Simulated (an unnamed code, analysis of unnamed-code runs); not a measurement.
# Formation energy and levels of the complex V_Si-P_Si in Si (Fd-3m)

Aim: at which Fermi levels does V_Si-P_Si in Si (Fd-3m) change its charge? The model is a cell of 216 host atoms with 1 site emptied and 1 P put on a site of the host.

Calculated with the unnamed code; place-levels on r2SCAN runs: charge-transition levels and formation energies with image-charge correction and potential alignment at the atomic sites.

**Measured values to reproduce.**

For Si, diamond cubic (unstructured n-type silicon wafer, reference for black silicon, 300 K), “Enhanced near-infrared absorber: two-step fabricated structured black silicon and its device application” (2018, pmc:6179974) gives, by absorptance spectroscopy with Tauc analysis: band gap (indirect optical gap from Tauc plot of Kubelka-Munk function) 1.12 eV [Extrapolated Tauc tangent of Kubelka-Munk function at room temperature; phonon-assisted …].

## (1) The structure

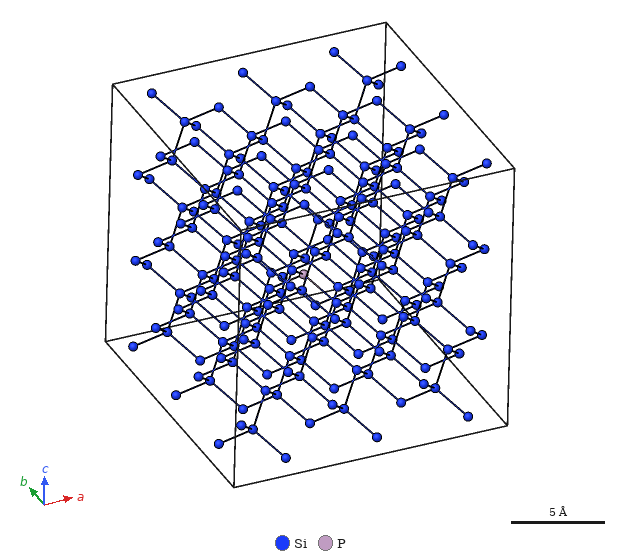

The cell as given, slightly off an axis (silicon blue, phosphorus pink).

The cell holds 215 atoms: 214 Si and 1 P. Cell: a = 16.333 Å, b = 16.333 Å, c = 16.333 Å, α = 90.0°, β = 90.0°, γ = 90.0°. It derives from Si (space group Fd-3m). Nearest the centre at fractional (0.375, 0.375, 0.375): P105 at 1.18 Å, Si16 at 2.97 Å, Si78 at 2.97 Å, Si31 at 2.97 Å, Si106 at 2.97 Å, Si108 at 2.97 Å, Si107 at 2.97 Å, Si35 at 4.03 Å.

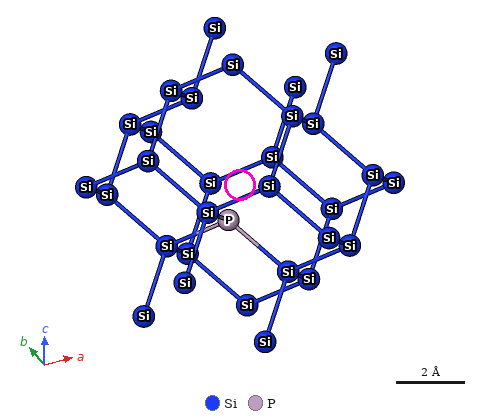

The atoms within 5 Å of the centre. A ring marks the centre wherever it is empty.

Screening for the image-charge correction: ε∞ = 13.32, ε0 = 13.32, computed on the host (DFPT, PBEsol, on the r2SCAN cell), and a cell off the functional's own equilibrium shifts the ionic part.

The cell's shortest repeat is 16.3 Å.

## (2) The runs of each charge state

Levels follow from differences of total energies between charge states, each relaxed by itself.

Each atom starts 0.05 Å or so off its site in a random direction: a symmetric start keeps its symmetry, and would miss off-centre moves and Jahn–Teller distortions. Forces are taken at the zone centre alone. The cell holds 1 electron more than the neutral one, with a uniform background that keeps it neutral on the whole.

The sampling was tested on the host first: at the k-points planned (1x1x1 Gamma-centred) its energy lies 0.013 eV an atom from the dense-mesh value, under the bound of 0.02 eV set for this test; that bounds the host's error, not the defect's.

One state's input; the others differ in charge, spin, start and seed, and in occupations where the table says so.

The input, qm1.relax_smeared/input.yaml:

```yaml
crystal:
  lattice:
    - [16.33273869, 0.0, 0.0]
    - [0.0, 16.33273869, 0.0]
    - [0.0, 0.0, 16.33273869]
  atoms:
    - { symbol: Si, position: [0.0, 0.0, 0.0] }
    - { symbol: Si, position: [0.0, 0.16666667, 0.16666667] }
[... 13 atom lines left out ...]
    - { symbol: Si, position: [0.25, 0.25, 0.41666667] }
[... 14 atom lines left out ...]
    - { symbol: Si, position: [0.25, 0.41666667, 0.25] }
[... 3 atom lines left out ...]
    - { symbol: Si, position: [0.16666667, 0.33333333, 0.5] }
    - { symbol: Si, position: [0.16666667, 0.5, 0.33333333] }
[... 2 atom lines left out ...]
    - { symbol: Si, position: [0.25, 0.41666667, 0.58333333] }
    - { symbol: Si, position: [0.25, 0.58333333, 0.41666667] }
[... 33 atom lines left out ...]
    - { symbol: Si, position: [0.33333333, 0.16666667, 0.16666667] }
[... 3 atom lines left out ...]
    - { symbol: Si, position: [0.41666667, 0.25, 0.25] }
[... 3 atom lines left out ...]
    - { symbol: Si, position: [0.33333333, 0.16666667, 0.5] }
[... 1 atom line left out ...]
    - { symbol: Si, position: [0.5, 0.16666667, 0.33333333] }
[... 1 atom line left out ...]
    - { symbol: Si, position: [0.41666667, 0.25, 0.58333333] }
[... 1 atom line left out ...]
    - { symbol: Si, position: [0.58333333, 0.25, 0.41666667] }
[... 9 atom lines left out ...]
    - { symbol: Si, position: [0.33333333, 0.5, 0.16666667] }
    - { symbol: Si, position: [0.5, 0.33333333, 0.16666667] }
[... 2 atom lines left out ...]
    - { symbol: Si, position: [0.41666667, 0.58333333, 0.25] }
    - { symbol: Si, position: [0.58333333, 0.41666667, 0.25] }
[... 1 atom line left out ...]
    - { symbol: P, position: [0.33333333, 0.33333333, 0.33333333] }
    - { symbol: Si, position: [0.33333333, 0.5, 0.5] }
    - { symbol: Si, position: [0.5, 0.33333333, 0.5] }
    - { symbol: Si, position: [0.5, 0.5, 0.33333333] }
[... 106 atom lines left out ...]
    - { symbol: Si, position: [0.91666667, 0.91666667, 0.75] }
  host:
    repeats: [3, 3, 3]
    atoms:
      - { symbol: Si, position: [0.0, 0.0, 0.0] }
      - { symbol: Si, position: [0.0, 0.5, 0.5] }
      # ... 6 more atoms of the perfect host
total_charge: -1
basis:
  ecutwfc: 500
  xc_grid: 2
hamiltonian:
  xc: r2scan
kpoints:
  mp_grid: { grid: [1, 1, 1] }
scf:
  occupations: { method: fermi_dirac, width: 0.01 }
  max_iter: 80
output:
  forces: true
  charged_corrections:
    epsilon: 13.32
    static_epsilon: 13.32
    defect_position: [0.375, 0.375, 0.375]
relax:
  f_tol: 0.01
  max_steps: 80
  random_displacement: { amplitude: 0.05, seed: 9505 }
checkpoint:
  write: "../qm1.relax_smeared.run"
  compress: false
  write_wavefunctions: true
  write_every: 100000
```

Launch:

```console
$ dft run input.yaml --threads 12 --pin off --max-ram 56524MiB --backend cuda --events-out ev --progress --plain --runs-dir out
```

The run of this state that the levels use, under r2SCAN:

The input, qm1.point/input.yaml:

```yaml
crystal:
  checkpoint: "../qm1.relax_smeared.run"
  host: checkpoint
total_charge: -1
basis:
  ecutwfc: 500
  xc_grid: 2
hamiltonian:
  xc: r2scan
kpoints:
  mp_grid: { grid: [1, 1, 1] }
scf:
  occupations: { method: fermi_dirac, width: 0.01 }
  max_iter: 80
output:
  forces: true
  eigenvalues: true
  charged_corrections:
    epsilon: 13.32
    static_epsilon: 13.32
    defect_position: [0.375, 0.375, 0.375]
  eigenstates: { localisation: true }
  populations: true
  band_densities: [{ bands: [v1, v1] }, { bands: [c1, c1] }]
  write_density: true
  write_potential: true
  volumetric_format: npy
checkpoint:
  read: "../qm1.relax_smeared.run"
  write: "../qm1.point.run"
  compress: false
  write_wavefunctions: false
  write_every: 100000
```

Relaxations under r2SCAN at the zone centre alone; times on 1 × NVIDIA GB200 with 12 threads of Arm Neoverse V2, shared host:

| charge | moment (μB) | occupations | outcome | steps | largest displacement against the far atoms (Å) | time |
| --- | --- | --- | --- | --- | --- | --- |
| 0 | 1 | fermi-dirac | converged | 7 | 0.44 | 46 s |
| −1 | 0 | fermi-dirac | converged | 6 | 0.75 | 21 s |
| −1 | 2 | fermi-dirac | converged | 4 | 0.24 | 25 s |

Single points under r2SCAN at the zone centre alone; times on 1 × NVIDIA GB200 with 12 threads of Arm Neoverse V2, shared host:

| charge | moment (μB) | occupations | outcome | time |
| --- | --- | --- | --- | --- |
| 0 | 1 | fermi-dirac | converged | 24 s |
| −1 | 0 | fermi-dirac | converged | 6.9 s |
| −1 | 2 | fermi-dirac | converged | 27 s |

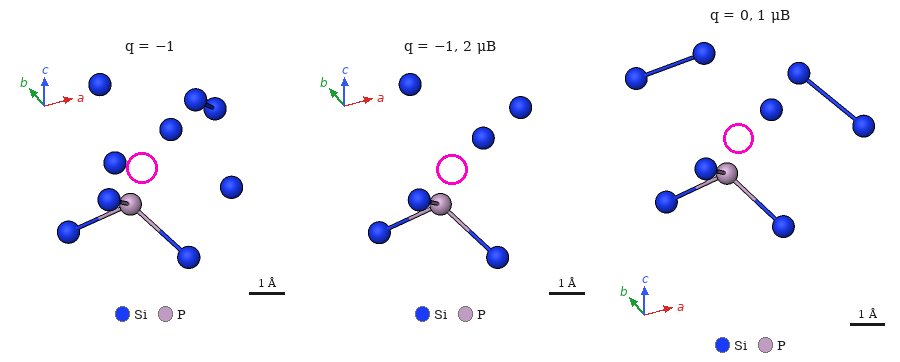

The structures near the centre after relaxation with r2SCAN, by charge. A ring marks the centre wherever it is empty. Bonds to atoms that aren't drawn are left out.

Distances (Å) from the ideal centre to the nearest atoms after relaxation with r2SCAN:

| charge | moment (μB) | 1. | 2. | 3. | 4. | 5. | 6. |
| --- | --- | --- | --- | --- | --- | --- | --- |
| −1 | 0 | P 1.18 | Si 2.44 | Si 2.77 | Si 2.77 | Si 2.93 | Si 2.93 |
| −1 | 2 | P 1.15 | Si 2.79 | Si 2.79 | Si 2.80 | Si 2.92 | Si 2.92 |
| 0 | 1 | P 1.16 | Si 2.72 | Si 2.72 | Si 2.92 | Si 2.93 | Si 2.94 |

## (3) Placing the levels, r2SCAN

A charged cell interacts with its images and the background, and its potential has another zero than the host's. place-levels removes the first by a point-charge model, screened by the static dielectric constant since the ions have relaxed around the charge, and the second by comparing potentials at atoms far from the defect.

The host is a run of the defect-free crystal in the same cutoffs, grids and k-points, so that basis and sampling errors cancel in part in the differences. The host is run in a cell of 8 atoms on a matching mesh. Its band edges are searched through the zone by a band path, so the gap is smaller than, or equal to, that on the mesh. Chemical potentials are energies per atom of Si (diamond) and P (black phosphorus), run with the same functional and cutoff.

The input, levels.point.yaml:

```yaml
host:
  run: host.point.run
states: [q0_M1.point.run, qm1.point.run, qm1_M2.point.run]
geometry_from:
  q0_M1.point.run: q0_M1.relax_smeared.run
  qm1.point.run: qm1.relax_smeared.run
  qm1_M2.point.run: qm1_M2.relax_smeared.run
chemical_potentials:
  Si:
    energy: -639.066011
    dataset: "<sha256 of the dataset>"
  P:
    energy: -759.163824
    dataset: <sha256 of the dataset>
epsilon: 13.32
static_epsilon: 13.32
vertical:
  - { from: qm1.point.run, to: qm1.point_neutral.run }
  - { from: qm1_M2.point.run, to: qm1_M2.point_neutral.run }
```

Launch:

```console
$ dft place-levels levels.point.yaml -- --threads 12 --pin off --max-ram 56524MiB --backend cuda --max-vram 157GiB
```

Numbers of over 12 decimals in the logs are rounded to 6 here.

The log of the run:

```text
[... repeated set-up lines and file paths are left out, and long positions are rounded to six places ...]
(0/-1) 0.672 eV above the valence edge, 0.095 eV under the conduction edge
formation energy of charge 0: +2.679 eV with the Fermi level at the valence edge
formation energy of charge -1: +3.351 eV with the Fermi level at the valence edge
vertical -1 to 0: no energy, since no alignment is typed
  the change from vertical[0].from (qm1.point.run) to vertical[0].to (qm1.point_neutral.run): by its potential at epsilon 13.32 it stands at 0.458 0.461 0.444, with an rms radius of about 5.3 Å (3.0 3.0 3.0 Å across the planes of the cell's vectors); [...]
vertical -1 to 0: no energy, since no alignment is typed
  the change from vertical[1].from (qm1_M2.point.run) to vertical[1].to (qm1_M2.point_neutral.run): by its spins about the atoms it stands at 0.502 0.504 0.340, with an rms radius of about 4.2 Å (2.3 2.3 2.6 Å across the planes of the cell's vectors); [...]
  edges by r2scan, gap 0.767 eV; the host is sampled to repeats of 16.33 Å
  the defect's cells are sampled to repeats of 16.33 Å, like sampling
  charge 0: +0.000 eV for its dipole among its images, +0.001 omitted
  charge -1: -137507.0625 eV with its correction of +0.151 eV, at epsilon 13.32, aligned at sites: -0.0521 eV, mean over 100 atomic sites at or beyond 8.17 Å from the defect at [0.3750, 0.3750, 0.3750], with -0.000266 for the charge's moments and without [...]
  charge -1: states[1] (qm1.point.run) stands 0.018 eV higher, with a moment of 0.00 μB against 2.00
  of states[0] (q0_M1.point.run): its only k-point is the zone centre, where a defect's energies can be off by tenths of an eV or more: see "From the zone centre to a mesh" in the quickstart; [...]
  of states[2] (qm1_M2.point.run): its only k-point is the zone centre, where a defect's energies can be off by tenths of an eV or more: see "From the zone centre to a mesh" in the quickstart; stability_check_not_made
  of states[1] (qm1.point.run): it parts from the run at its places by a charge that spreads by about 3 Å along one vector (2.8 Å or more is wide), by its potential at epsilon 13.32, taken for that of held ions (one typed too small widens it), where the cell [...]
  of vertical[0].from (qm1.point.run): its only k-point is the zone centre, where a defect's energies can be off by tenths of an eV or more: see "From the zone centre to a mesh" in the quickstart; [...]
  of vertical[0].to (qm1.point_neutral.run): its only k-point is the zone centre, where a defect's energies can be off by tenths of an eV or more: see "From the zone centre to a mesh" in the quickstart; [...]
  of vertical[1].from (qm1_M2.point.run): its only k-point is the zone centre, where a defect's energies can be off by tenths of an eV or more: see "From the zone centre to a mesh" in the quickstart; stability_check_not_made
  of vertical[1].to (qm1_M2.point_neutral.run): its only k-point is the zone centre, where a defect's energies can be off by tenths of an eV or more: see "From the zone centre to a mesh" in the quickstart; [...]
```

Elapsed: 0.95 s, on 12 threads of Arm Neoverse V2, shared host.

Levels between the charges placed, in eV above the valence top:

|  | gap (eV) | (0/−1) |
| --- | --- | --- |
| r2SCAN | 0.77 | 0.67 |

Corrections by state:

| charge | moment (μB) | image terms and alignment (eV) | band filling (eV) | ε used | over the lowest of its charge, as the program ranks them, band filling apart (eV) |
| --- | --- | --- | --- | --- | --- |
| 0 | 1.0 | 0.000 | - | - | 0.000 |
| −1 | 2.0 | 0.151 | - | 13.32 | 0.000 |
| −1 | 0.0 | 0.151 | - | 13.32 | 0.018 |

The charged structures listed were also run neutral, and place-levels reads from each pair, by the potential or the spins, how wide the charge is by which they differ; that can be the carrier of either run.

| charge | rms radius (Å) | spread where it is widest against the cell (Å) | wide from (Å) | reading |
| --- | --- | --- | --- | --- |
| −1 | 4.2 | 2.55 | 2.83 | narrow |

The neutral runs of these pairs need not share the spin of the lowest neutral state, and very wide values only mean spread over the cell.

From the program's caveats on the states, each cut to its opening words:

- charge 0 (1 μB), −1 (2 μB), −1: its only k-point is the zone centre, where a defect's energies can be off by tenths of an eV or more
- charge 0 (1 μB): its displacements don't fall off away from the defect: farther atoms stand 0.014 Å off the host's places
- charge 0 (1 μB), −1 (2 μB): flagged: stability check not made
- charge −1: it parts from the run at its places by a charge that spreads by about 3 Å along one vector (2.8 Å or more is wide), by its potential at epsilon 13.32, taken [...]
- charge −1: its displacements don't fall off away from the defect: farther atoms stand 0.017 Å off the host's places

Formation energies (eV), elemental references (Δμ(Si) = 0.00 eV, Δμ(P) = 0.00 eV):

| charge | Fermi level at the valence top | at the conduction bottom |
| --- | --- | --- |
| 0 | 2.68 | 2.68 |
| −1 | 3.35 | 2.58 |

The charge transition levels (eV, zero at the valence-band top of the host):

|  | conduction bottom | valence top |
| --- | --- | --- |
| V_Si-P_Si | 0.77 | 0.00 |

|  | level | energy (eV) |
| --- | --- | --- |
| V_Si-P_Si | (0/−1) | 0.67 |

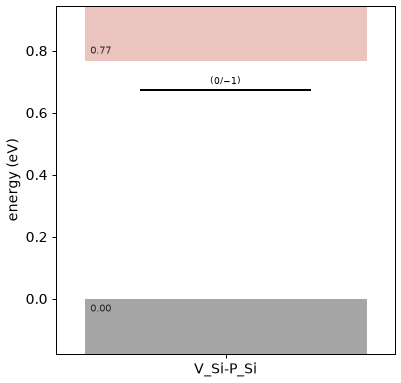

Charge transition levels. Shaded: valence and conduction bands.

## (4) Results

| Item | Value |
| --- | --- |
| gap of the host | 0.77 eV (r2SCAN) |
| level (0/minus 1) | 0.67 eV above the valence top |
| lowest of the charges placed, just above the valence top (0.02 eV) | 0 |
| lowest of the charges placed, just below the conduction bottom (0.02 eV) | −1 |
| lowest formation energy at mid-gap of the charges run, elemental references | 2.68 eV |

Of the charges placed (−1 and 0), the lowest changes at 0.67 eV (0/−1) above the valence top, in a gap of 0.77 eV. (0/−1) lies nearer to a band edge than the share of the finite-size correction in it (0.15 eV), and that correction holds for a localised charge alone. (0/−1) lies 0.09 eV from a band edge, less than the doubt on such levels. Charges above 0 and below −1 were not placed, so these runs say nothing of levels that involve them. States placed: 0 at 1 μB; −1 at 2 μB and 0 μB. Other spin states or structures, where not listed, weren't placed. P is taken at its element; compounds, which aren't counted here, bound the chemical potentials and would shift these formation energies. Limits: r2SCAN makes the gap too small and tends to spread out bound carriers.

Computed beside measured:

```
                             quantity  measured           r2SCAN
band gap (least gap of the host) (eV)      1.12  0.77 (-0.35 eV)
```

Measured values from pmc:6179974 (2018).

How well it matches: The band gap is off by -0.35 eV: fair agreement. Local and semilocal functionals usually give gaps below the measured ones. An optical gap can lie under the band gap by the exciton's binding. Zero-point and thermal motion shift the measured gap.

[Logs are printed without paths, hosts, clocks, repeated set-up lines and the standing remarks that a program may print on its own settings, such as how far it seeks lower states.]

[Hosts, paths, dates, database ids (printed as entryN), source tags and the programs' standing remarks are cut or masked in the printed files.]

[Where a table of states has a column of steps, it counts the stored structures, which are thinned; the runs took as many ionic steps or more.]

[A defect's name tells the site on which it was built; relaxed atoms can leave that site.]

[For some hosts the program warned that the k-mesh of the response run may be too coarse for force constants and the static dielectric constant; such warnings are not shown here.]
